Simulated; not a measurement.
# From PBEsol to G0W0: In2Se3 (layers cut from the bulk crystal), part 2 of 2

Wanted: the fundamental gap of In2Se3 (layers cut from the bulk crystal) with a many-body correction, and what it costs.

PBEsol, then G0W0 on it, plane waves, PAW. Known limits of the many-body steps: not at the basis limit; coarse mesh for a sheet; no spin-orbit coupling.

So far. Step 2 (The PBEsol band structure): The gap is indirect, with the least direct gap 0.26 eV higher.

**3. G0W0 on the 6×6×1 mesh**

Now the one-shot GW correction: screening in the RPA, then the self-energy of the levels asked for. This step takes PAW set soft_1 files.

This step: G0W0 on PBEsol, plane waves, PAW; PAW set soft_1.

input.yaml reads:

```yaml
crystal:
  lattice:
    - [3.9010316537, 0.0005764493, 0.0]
    - [-1.9515920352, 3.3786674895, 0.0]
    - [0.0, 0.0, 36.0]
  atoms:
    - { symbol: Se, position: [0.3357286195, 0.6691266763, 0.4114452661] }
    - { symbol: In, position: [0.6689993375, 0.3357468449, 0.4490245448] }
    - { symbol: Se, position: [0.002670878, 0.002662688, 0.5] }
    - { symbol: In, position: [0.3363424185, 0.6695785311, 0.5509754552] }
    - { symbol: Se, position: [0.6696131365, 0.3361986997, 0.5885547339] }
  periodic: [true, true, false]
kpoints:
  mp_grid: { grid: [6, 6, 1] }
hamiltonian:
  xc: pbesol
  pseudopotentials: { kind: paw, paw: { folder: soft_1 }, xc_functional: pbe }
scf:
  occupations: { method: fixed }
  convergence: { dr2_threshold: 1.0e-10 }
gw:
  n_empty_bands: 380
  ecut_chi: 50.0
  qp_bands: [v2, c2]
  qp_kpoints: band_edges
  screening: { model: contour_deformation }
```

Launch:

```bash
$ dft run input.yaml --threads 4 --pin off --max-ram 17510MiB --backend cpu --events-out ev --progress --plain --runs-dir out
```

Numbers of over 12 decimals in the logs are rounded to 6 here.

Log:

```text
[...]
Crystal: 5 atoms, lattice volume = 474.531 Å³
Basis set: ecut = 420 eV, 9401 PW (Γ)
Bands: 45, of which v1, the nominal top of the filled ones, is band 37 counted from 1 (36 counted from 0)
Symmetry: 2 space group operations
[...]
k-points: 20 of 36
[...]
iter 1 solved again at ethr=3.10e-3 eV; its pass at ethr=3.10e-3 eV (dr2=2.29e0 eV) is discarded
[...]
SCF iter  12: F=-27325.889250 eV  HF=-27325.889250 eV  |F-HF|=2.07e-10  |Δ(HF+E_count)|=  4.73e-11  Δρ=4.73e-8  dr2=1.32e-11  ethr=1.00e-12  ⟨swp⟩=23.1  Hψ=6046  notcnv=0
SCF 1 converged in 12 iterations: F = -27325.889250 eV  dr2 = 1.32e-11
[...]
NSCF: frozen V_eff on 20 k-points
G₀W₀ screening: q 1/20
[... further progress lines ...]
[...]
SCF converged after 12 iterations
Free energy (F): -27325.889250 eV
[...]
Internal energy: -27325.889250 eV  (E = F + TS)
E sigma→0 (E₀):  -27325.889250 eV
Fermi energy:    -6.131331 eV
[...]
--- Band table (eV; the first three rows and the last of 20) ---
  k-point 0: bands = [... 33 lower, -6.2441, -6.2426, -6.1479, -6.1458, -4.5459, -3.1542, -2.9136, -0.9583 (-0.9583°), ... 4 higher]
  k-point 1: bands = [... 33 lower, -7.1820, -6.7284, -6.5623, -6.1313, -3.5501, -3.2558, -1.7884, -0.8952 (-0.8952°), ... 4 higher]
  k-point 2: bands = [... 33 lower, -7.6377, -7.1250, -6.5689, -6.2876, -5.0878, -2.9873, -2.1168, -0.5444, ... 4 higher]
  k-point 19: bands = [... 33 lower, -8.0956, -7.3696, -6.5053, -6.3818, -5.7536, -3.2903, -2.2590, -0.8008, ... 4 higher]
  ° read free of the cell's end (the report's vacuum.weakly_bound_levels)
--- G₀W₀: contour deformation, 8 samples at zero and on the imaginary axis and 1 off it, 36 q-points, 380 empty bands' worth ---
  eigenvalues of the whole cell's RPA ε∞ on this k-mesh (on a slab, of 1 + 4πα/V) = 1.2229, 5.5328, 5.5341; static W/v taken at q = 0 is 0.371464
  gw.qp_kpoints: band_edges: 20 of 20 stored k-points solved, in 1 pass; an edge of the gap read off the rows below is read off those points alone
  `?` marks the rows in doubt; gw_qp.tsv's column doubts and the gw_qp event give each row's grounds
    ik  band        ε_KS         Σx   Σc(E_QP)       V_xc       Z   E_QP_lin       E_QP  E_QP is
     0    36     -6.1479   -18.2123     1.9729   -16.0849  0.6815    -6.3054    -6.3022  root
     0    37     -6.1458   -18.2127     1.9722   -16.0863  0.6815    -6.3031    -6.2999  root
     0    38     -4.5459   -11.0515    -2.7846   -14.3306  0.7076    -3.9881    -4.0514  root ?
     0    39     -3.1542   -10.0097    -3.3067   -14.2967  0.7112    -2.4300    -2.1739  root ?
     1    36     -6.5623   -17.7343     2.1092   -15.4468  0.6690    -6.7450    -6.7405  root
     1    37     -6.1313   -18.0151     1.9342   -15.9423  0.6833    -6.2723    -6.2699  root
     1    38     -3.5501   -11.2069    -3.3182   -15.0762  0.6952    -2.9025    -2.9990  root ?
     1    39     -3.2558   -10.3953    -3.2152   -14.5558  0.7012    -2.5855    -2.3105  root ?
     2    36     -6.5689   -17.3453     2.1622   -14.9800  0.6693    -6.7787    -6.7721  root
     2    37     -6.2876   -17.9495     1.9746   -15.8220  0.6811    -6.4436    -6.4404  root
     2    38     -5.0878   -10.2894    -2.8952   -13.6465  0.7066    -4.5751    -4.6259  root
     2    39     -2.9873   -10.2801    -3.4617   -14.7078  0.6935    -2.2809    -2.0214  root ?
     3    36     -6.5057   -17.5203     2.1436   -15.1754  0.6695    -6.7119    -6.7070  root
     3    37     -6.3815   -17.9489     2.0025   -15.7854  0.6779    -6.5460    -6.5424  root
     3    38     -5.7532   -10.6572    -2.4651   -13.5361  0.7043    -5.3062    -5.3393  root
     3    39     -3.2899    -9.7030    -3.3913   -14.0319  0.6974    -2.6280    -2.3523  root ?
     4    36     -6.5638   -17.7341     2.1095   -15.4462  0.6690    -6.7466    -6.7421  root
     4    37     -6.1324   -18.0137     1.9346   -15.9403  0.6833    -6.2735    -6.2711  root
     4    38     -3.5475   -11.2035    -3.3197   -15.0744  0.6952    -2.8999    -2.9964  root ?
     4    39     -3.2583   -10.3994    -3.2139   -14.5586  0.7013    -2.5878    -2.3129  root ?
     5    36     -6.9502   -17.2045     2.1872   -14.8153  0.6730    -7.1613    -7.1522  root
     5    37     -6.3779   -17.4717     2.0738   -15.2184  0.6755    -6.5614    -6.5573  root
     5    38     -3.7101   -11.2995    -3.2690   -15.1030  0.6931    -3.0891    -3.1754  root ?
     5    39     -3.0911   -10.9336    -3.3353   -15.2335  0.7165    -2.3589    -2.1266  root ?
     6    36     -7.1387   -16.8805     2.2231   -14.4525  0.6507    -7.3530    -7.3436  root
     6    37     -6.4878   -17.6113     2.0909   -15.3340  0.6739    -6.6789    -6.6742  root
     6    38     -4.5796   -11.1234    -2.8425   -14.4517  0.6996    -4.0339    -4.0938  root ?
     6    39     -3.0899   -10.6496    -3.3305   -14.9271  0.6911    -2.4085    -2.1429  root ?
     7    36     -7.1381   -16.8804     2.2229   -14.4525  0.6505    -7.3522    -7.3430  root
     7    37     -6.4882   -17.6110     2.0912   -15.3334  0.6739    -6.6793    -6.6746  root
     7    38     -4.5791   -11.1214    -2.8434   -14.4507  0.6996    -4.0333    -4.0932  root ?
     7    39     -3.0897   -10.6517    -3.3303   -14.9291  0.6910    -2.4082    -2.1425  root ?
     8    36     -6.9500   -17.2039     2.1873   -14.8146  0.6731    -7.1610    -7.1519  root
     8    37     -6.3780   -17.4714     2.0741   -15.2178  0.6754    -6.5615    -6.5574  root
     8    38     -3.7075   -11.2979    -3.2703   -15.1030  0.6931    -3.0863    -3.1728  root ?
     8    39     -3.0926   -10.9353    -3.3346   -15.2345  0.7150    -2.3619    -2.1279  root ?
     9    36     -6.5627   -17.7342     2.1093   -15.4466  0.6690    -6.7454    -6.7409  root
     9    37     -6.1316   -18.0147     1.9343   -15.9418  0.6833    -6.2726    -6.2702  root
     9    38     -3.5494   -11.2060    -3.3186   -15.0757  0.6952    -2.9018    -2.9983  root ?
     9    39     -3.2565   -10.3964    -3.2148   -14.5566  0.7013    -2.5860    -2.3112  root ?
    10    36     -6.5682   -17.3458     2.1616   -14.9811  0.6693    -6.7779    -6.7713  root
    10    37     -6.2889   -17.9484     1.9752   -15.8202  0.6810    -6.4450    -6.4419  root
    10    38     -5.0887   -10.2889    -2.8948   -13.6456  0.7066    -4.5761    -4.6269  root
    10    39     -2.9880   -10.2801    -3.4615   -14.7074  0.6936    -2.2816    -2.0222  root ?
    11    36     -7.1383   -16.8798     2.2230   -14.4519  0.6507    -7.3526    -7.3432  root
    11    37     -6.4873   -17.6125     2.0906   -15.3355  0.6740    -6.6782    -6.6736  root
    11    38     -4.5821   -11.1225    -2.8416   -14.4498  0.6996    -4.0366    -4.0964  root ?
    11    39     -3.0894   -10.6497    -3.3306   -14.9274  0.6911    -2.4079    -2.1422  root ?
    12    36     -7.3340   -16.5340     2.2803   -14.0437  0.6480    -7.5496    -7.5439  root
    12    37     -6.9042   -17.4743     2.1460   -15.1296  0.6814    -7.1091    -7.1030  root
    12    38     -3.8025   -10.8537    -3.2745   -14.6527  0.6965    -3.1966    -3.2780  root ?
    12    39     -3.7984   -10.8517    -3.2765   -14.6527  0.6965    -3.1922    -3.2737  root ?
    13    36     -7.1380   -16.8802     2.2229   -14.4523  0.6505    -7.3521    -7.3429  root
    13    37     -6.4881   -17.6113     2.0911   -15.3338  0.6739    -6.6791    -6.6744  root
    13    38     -4.5797   -11.1212    -2.8431   -14.4502  0.6996    -4.0340    -4.0939  root ?
    13    39     -3.0895   -10.6517    -3.3303   -14.9292  0.6910    -2.4080    -2.1423  root ?
    14    36     -6.5687   -17.3454     2.1620   -14.9803  0.6693    -6.7785    -6.7719  root
    14    37     -6.2879   -17.9492     1.9748   -15.8215  0.6811    -6.4440    -6.4408  root
    14    38     -5.0880   -10.2893    -2.8951   -13.6463  0.7066    -4.5753    -4.6261  root
    14    39     -2.9875   -10.2801    -3.4617   -14.7077  0.6935    -2.2811    -2.0216  root ?
    15    36     -6.9503   -17.2047     2.1871   -14.8155  0.6730    -7.1614    -7.1523  root
    15    37     -6.3778   -17.4718     2.0737   -15.2186  0.6754    -6.5614    -6.5573  root
    15    38     -3.7110   -11.3000    -3.2685   -15.1031  0.6930    -3.0901    -3.1764  root ?
    15    39     -3.0906   -10.9330    -3.3356   -15.2331  0.7170    -2.3579    -2.1261  root ?
    16    36     -6.5045   -17.5216     2.1428   -15.1776  0.6696    -6.7106    -6.7057  root
    16    37     -6.3829   -17.9480     2.0032   -15.7837  0.6779    -6.5476    -6.5440  root
    16    38     -5.7549   -10.6573    -2.4639   -13.5348  0.7043    -5.3081    -5.3412  root
    16    39     -3.2914    -9.7019    -3.3908   -14.0304  0.6974    -2.6296    -2.3538  root ?
    17    36     -7.1385   -16.8799     2.2230   -14.4520  0.6507    -7.3529    -7.3434  root
    17    37     -6.4871   -17.6126     2.0905   -15.3357  0.6740    -6.6781    -6.6734  root
    17    38     -4.5823   -11.1232    -2.8413   -14.4502  0.6996    -4.0368    -4.0966  root ?
    17    39     -3.0895   -10.6489    -3.3306   -14.9266  0.6911    -2.4080    -2.1423  root ?
    18    36     -7.1388   -16.8804     2.2231   -14.4524  0.6506    -7.3532    -7.3437  root
    18    37     -6.4875   -17.6118     2.0907   -15.3347  0.6739    -6.6786    -6.6739  root
    18    38     -4.5805   -11.1238    -2.8419   -14.4515  0.6996    -4.0349    -4.0947  root ?
    18    39     -3.0898   -10.6488    -3.3305   -14.9264  0.6911    -2.4085    -2.1428  root ?
    19    36     -6.5053   -17.5206     2.1434   -15.1760  0.6695    -6.7116    -6.7066  root
    19    37     -6.3818   -17.9487     2.0027   -15.7850  0.6779    -6.5464    -6.5428  root
    19    38     -5.7536   -10.6572    -2.4648   -13.5358  0.7043    -5.3067    -5.3398  root
    19    39     -3.2903    -9.7027    -3.3912   -14.0315  0.6974    -2.6284    -2.3527  root ?
```

Elapsed: 15 min, on 4 threads of Arm Neoverse V1, shared host; peak memory 3.7 GiB.

Numbers from this step:

```yaml
bands_summed: 417
plane_waves_in_the_screening_matrix: 365
q_points_in_the_mesh: 36
g0w0_gap_on_the_mesh: 0.9287 eV
k_of_the_valence_top: 0, 0.1667, 0
k_of_the_conduction_bottom: -0.5, 0, 0
starting_gap_on_the_mesh: 0.3765 eV
z_at_the_valence_top: 0.6833
z_at_the_conduction_bottom: 0.7043
least_direct_g0w0_gap_on_the_computed_points: 1.203 eV
```

The gap on the mesh goes from 0.38 eV to 0.93 eV, a correction of +0.55 eV. Between the two edge states, bare exchange in place of the xc potential would open the gap by 4.95 eV, and correlation takes back 4.40 eV.

Limits: finite bands, cutoff and mesh; coarse mesh for a sheet; no spin-orbit coupling. v1 is the top filled band, c1 the lowest empty one. Levels before and after the correction, in eV, zero at the valence-band top of each column:

```
           conduction bottom  valence top
Kohn-Sham               0.38         0.00
     G0W0               0.93         0.00
```

```
                    level  occupation  energy (eV)
Kohn-Sham  (0 0.167 0) v2           2       -0.431
Kohn-Sham  (0 0.167 0) v1           2        0.000
Kohn-Sham  (0 0.167 0) c1           0        2.581
Kohn-Sham  (0 0.167 0) c2           0        2.875
Kohn-Sham   (-0.5 0 0) v2           2       -0.373
Kohn-Sham   (-0.5 0 0) v1           2       -0.252
Kohn-Sham   (-0.5 0 0) c1           0        0.376
Kohn-Sham   (-0.5 0 0) c2           0        2.840
     G0W0  (0 0.167 0) v2           2       -0.471
     G0W0  (0 0.167 0) v1           2        0.000
     G0W0  (0 0.167 0) c1           0        3.271
     G0W0  (0 0.167 0) c2           0        3.959
     G0W0   (-0.5 0 0) v2           2       -0.436
     G0W0   (-0.5 0 0) v1           2       -0.274
     G0W0   (-0.5 0 0) c1           0        0.929
     G0W0   (-0.5 0 0) c2           0        3.916
```

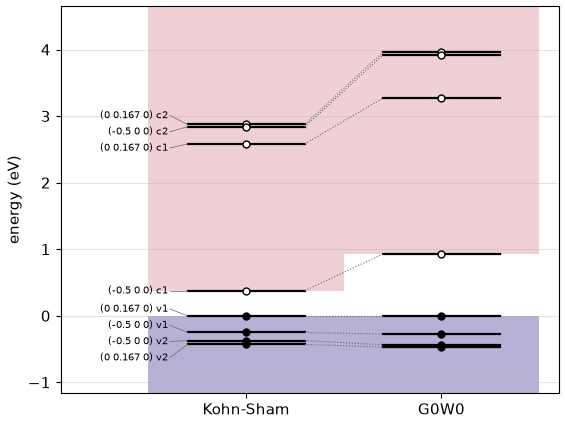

Levels before and after the correction. Shaded: valence and conduction bands. Filled marks are occupied levels, open marks empty ones.

How the two edges are built up, in eV (the quasiparticle level is the starting level plus Σx plus Σc less Vxc):

```csv
run,edge,start,Σx,Σc,Vxc,Z,QP
G0W0,valence top,-6.13,-18.02,1.93,-15.94,0.68,-6.27
G0W0,conduction bottom,-5.75,-10.66,-2.46,-13.53,0.70,-5.34
```

The mesh misses an edge: the PBEsol gap is 0.38 eV on it and 0.37 eV over path and its own mesh together. Taking the shift of +0.55 eV as rigid gives 0.92 eV for the zone.

**4. What spin-orbit coupling does to the gap**

The many-body steps leave out spin-orbit coupling, so its effect is taken from a two-component run, with twice the bands.

This step: DFT, PBEsol with spin-orbit coupling, plane waves, PAW; PAW set soft_1.

Changes to input.yaml since step 3:

```diff
@@ -14,13 +14,19 @@
   mp_grid: { grid: [6, 6, 1] }
+  band_path:
+    path:
+      - [0.0, 0.0, 0.0]
+      - [0.5, 0.0, 0.0]
+      - [0.3333333333, 0.3333333333, 0.0]
+      - [0.1, 0.0, 0.0]
+    npoints: 1
 hamiltonian:
   xc: pbesol
-  pseudopotentials: { kind: paw, paw: { folder: soft_1 }, xc_functional: pbe }
+  pseudopotentials: { kind: paw_fr, paw: { folder: soft_1 }, xc_functional: pbe }
 scf:
-  occupations: { method: fixed }
-  convergence: { dr2_threshold: 1.0e-10 }
-gw:
-  n_empty_bands: 380
-  ecut_chi: 50.0
-  qp_bands: [v2, c2]
-  qp_kpoints: band_edges
-  screening: { model: contour_deformation }
+  occupations: { method: fermi_dirac, width: 0.02 }
+  n_extra_bands: 10
+magnetization:
+  noncollinear: true
+  spin_orbit: true
+output:
+  eigenvalues: true
```

Log:

```text
[...]
non-collinear run that drives no moment, with spin-orbit: no starting moment large enough to seed its density (crystal.atoms[].spin), no starting occupations that ask for one, no magnetisation constraint and no magnetic field, so the semilocal B_xc is pinned to zero
Crystal: 5 atoms, lattice volume = 474.531 Å³
Basis set: ecut = 420 eV, 9401 PW (Γ)
Bands: 84, of which v1, the nominal top of the filled ones, is band 74 counted from 1 (73 counted from 0)
Symmetry: 2 space group operations + 2 with time reversal
[...]
k-points: 20 of 36
Projection manifold: j_resolved (fully-relativistic pseudo-atomic orbitals)
[...]
SCF iter   1: F=—  HF=-27330.811675 eV  |F-HF|=—  |Δ(HF+E_count)|=         —  Δρ=1.63e-2  dr2=2.27e0  dr2_m=0.00e0 (ungated)  ethr=3.07e-3  |M|=0.00e0 ∫|m|=0.00e0 μB  |m|>n=0.0e0 m-floor=0.0e0 τ_xc=0.0e0  β_m=0.30  ⟨swp⟩=1.0  Hψ=6199  notcnv=0
[...]
spin=Noncollinear: Resta preconditioning applied to the charge; magnetization (m_x, m_y, m_z) channels mix plain (no charge-response kernel on spin).
SCF iter   2: F=—  HF=-27330.245257 eV  |F-HF|=—  |Δ(HF+E_count)|=   5.66e-1  Δρ=9.91e-3  dr2=6.05e-1  dr2_m=0.00e0 (ungated)  ethr=3.06e-3  |M|=0.00e0 ∫|m|=0.00e0 μB  |m|>n=0.0e0 m-floor=0.0e0 τ_xc=0.0e0  β_m=0.43  ⟨swp⟩=3.5  Hψ=1142  notcnv=0  defer=2
[...]
SCF iter   9: F=-27330.112091 eV  HF=-27330.112091 eV  |F-HF|=6.08e-8  |Δ(HF+E_count)|=   9.01e-7  Δρ=2.34e-6  dr2=4.19e-8  dr2_m=0.00e0 (ungated)  ethr=1.35e-10  |M|=0.00e0 ∫|m|=0.00e0 μB  |m|>n=0.0e0 m-floor=0.0e0 τ_xc=0.0e0  ⟨swp⟩=15.2  Hψ=4563  notcnv=0
SCF 1 converged in 9 iterations: F = -27330.112091 eV  dr2 = 4.19e-8
[...]
SCF converged after 9 iterations
Magnetization: |M| = 0.0000 μB,  M = (+0.0000, +0.0000, +0.0000) μB
Absolute magnetization: 0.0000 μB (∫|m|)
  site 0: m = (+0.0000, +0.0000, +0.0000) μB, |m| = 0.0000 μB  (R = 1.08 Å)
  site 1: m = (+0.0000, +0.0000, +0.0000) μB, |m| = 0.0000 μB  (R = 1.08 Å)
  site 2: m = (+0.0000, +0.0000, +0.0000) μB, |m| = 0.0000 μB  (R = 1.20 Å)
  site 3: m = (+0.0000, +0.0000, +0.0000) μB, |m| = 0.0000 μB  (R = 1.08 Å)
  site 4: m = (+0.0000, +0.0000, +0.0000) μB, |m| = 0.0000 μB  (R = 1.08 Å)
Free energy (F): -27330.112091 eV
[...]
Internal energy: -27330.112048 eV  (E = F + TS)
E sigma→0 (E₀):  -27330.112069 eV
Entropy (-TS):   -0.000043 eV (-0.009 meV/atom)
Fermi energy:    -5.886331 eV
[...]
--- Band table (eV; the first three rows and the last of 20) ---
  k-point 0: bands = [... 70 lower, -6.0935, -6.0935, -6.0067, -6.0067, -4.5295, -4.5295, -3.1484, -3.1484, ... 6 higher]
  k-point 1: bands = [... 70 lower, -6.5059, -6.5059, -6.1175, -6.1175, -3.5437, -3.5437, -3.2508, -3.2508, ... 6 higher]
  k-point 2: bands = [... 70 lower, -6.5975, -6.5975, -6.2471, -6.2471, -5.0819, -5.0819, -2.9792, -2.9792, ... 6 higher]
  k-point 19: bands = [... 70 lower, -6.5823, -6.5823, -6.3037, -6.3037, -5.7444, -5.7444, -3.2807, -3.2807, ... 6 higher]
```

It took 80 s on 4 threads; peak memory 2.8 GiB; 5.2 min of CPU time.

This step gave:

| Property | Result |
| --- | --- |
| gap | 0.2611 eV |
| valence top at | Γ |
| conduction bottom at | M |
| least direct gap | 0.5587 eV |
| cell height | 36 Å |
| thickness between outer atoms | 6.376 Å |
| ionisation potential (top face) | 6.007 eV |
| electron affinity (top face) | 5.746 eV |

The gap stands −0.11 eV against PBEsol.

With spin-orbit coupling the PBEsol gap goes from 0.367 eV to 0.261 eV, a change of −0.106 eV, read at the same corners and edge points and on the mesh. Added to the G0W0 gap, 0.920 eV (0.929 eV on the mesh, less 0.009 eV for edges off it), it gives 0.813 eV.

**5. What came out**

| Property | Result |
| --- | --- |
| PBEsol gap | 0.37 eV, indirect |
| G0W0 gap on the mesh | 0.93 eV, from k = (0.000, 0.167, 0.000) to k = (-0.500, 0.000, 0.000) |
| G0W0 gap over the zone (rigid shift) | 0.92 eV |
| with the spin-orbit change | 0.81 eV |
| GW settings | 6×6×1 mesh, 380 empty bands, screening to 50 eV, PAW set soft_1 files |
| known limits | not at the basis limit; coarse mesh for a sheet |

G0W0 changes the gap by +0.55 eV, from 0.38 eV to 0.93 eV on the mesh: the valence edge shifts by −0.14 eV and the conduction edge by +0.41 eV on the run's own scale; in a sheet such absolute shifts are far from their band limit. Z is 0.68 and 0.70 at the edges. The GW step took 15 min, about 71 times the 13 s of the PBEsol step. Bands and cutoff are finite, so the gap is not at the basis limit. The miss can reach some tenths of an eV and take either sign; the mesh is an error of its own. The mesh in the plane is coarse for a sheet; gap and any exciton binding can still move on denser ones.

[Paths, hosts, dates, memory and timing lines, banners, echoed tables and standing remarks are left out of the program output.]

[Logs are printed without paths, hosts, clocks, repeated set-up lines and the standing remarks that a program may print on its own settings, such as how far it seeks lower states.]

[Runs of the session that timed out or met a known fault of the program may be left out.]

[Cells called generated may have been cut or substituted from an entry of the Crystallography Open Database or the Materials Project.]

[Hosts, paths, dates, database ids (printed as entryN), source tags and the programs' standing remarks are cut or masked in the printed files.]
